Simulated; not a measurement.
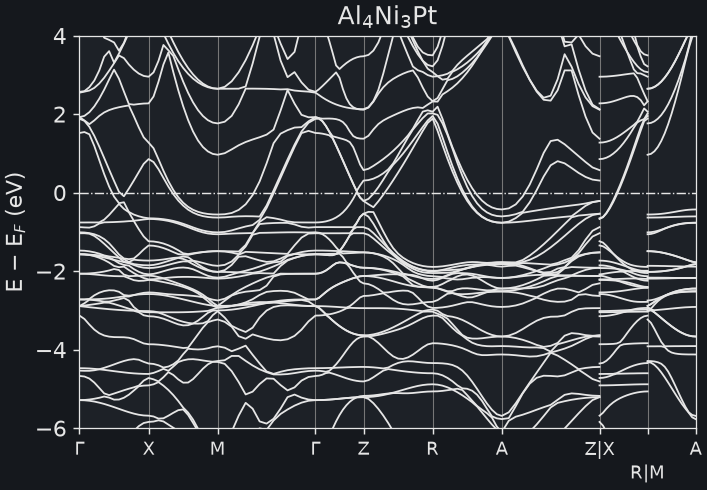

What does this figure show?

Band structure of Al$_{4}$Ni$_{3}$Pt, space group P4/mmm, 8 atoms in the cell. Method: DFT PBE, scalar-relativistic, plane waves, PAW, no spin polarisation, 10×10×6 k mesh. Energies are counted from the Fermi level.

A metal: 4 bands cross the Fermi level along this path. Bands cross the Fermi level on Γ–X, X–M, M–Γ, Γ–Z, Z–R, R–A, A–Z and X–R, and not on M–A. At M the nearest levels lie 0.55 eV below and 0.97 eV above the Fermi level.

The run has no spin polarisation, so a magnetic state may lie lower. The structure is an invented one, so it need not be a known or stable phase. Spin-orbit coupling is left out, which matters for Pt.

Time and hardware: the PBE single point behind this (8 atoms in its input) took 6.1 min on one thread of Intel Xeon at 2.5 GHz (Skylake/Cascade Lake), with a peak memory of 0.83 GiB. The host was shared with other jobs. The program was a development build.
